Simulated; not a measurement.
# Be vacancy in Be₃N₂: how the atoms around it move

A Be vacancy in Be₃N₂, a crystal with space group P6₃/mmc: charge state +1, in a supercell of 119 atoms whose total spin moment was set to 1 μB. The atoms were relaxed with PBEsol.

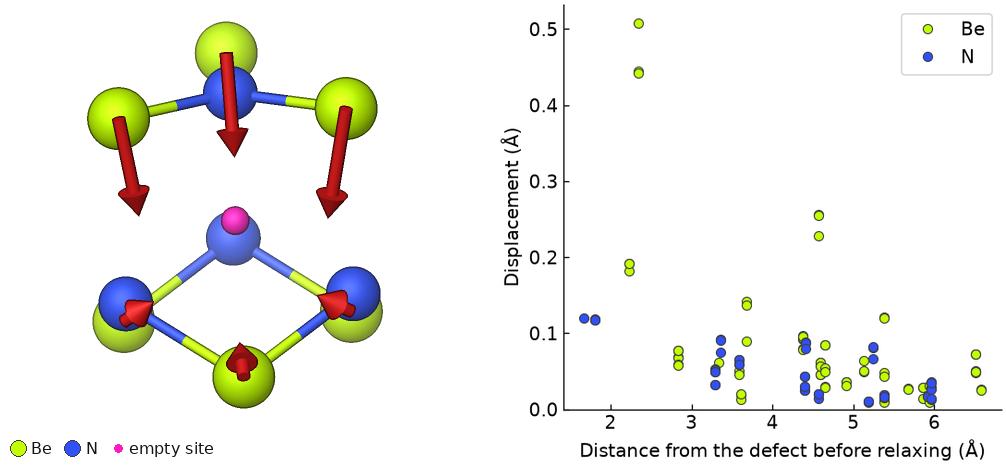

Left: the surroundings of the defect before relaxing, with arrows 3 times as long as the displacements. Right: how far each atom moves.

The nearest neighbours of the empty site are four N. Their distance from it grows from 1.77 to 1.84 Å on average. Most of their motion is sideways. One Be from farther out comes as near as that, 1.93 Å away. The largest displacement is 0.51 Å; beyond 4.9 Å, half the shortest distance between a defect and its periodic image, no atom moves by more than 0.13 Å.

Run time: 9.5 min on 4 threads of Arm Neoverse V1, shared host (relaxation of atoms, PBEsol, spin-polarised, Be71N48, 119 atoms, charge +1, k-mesh 1×1×1, cutoff 420 eV).
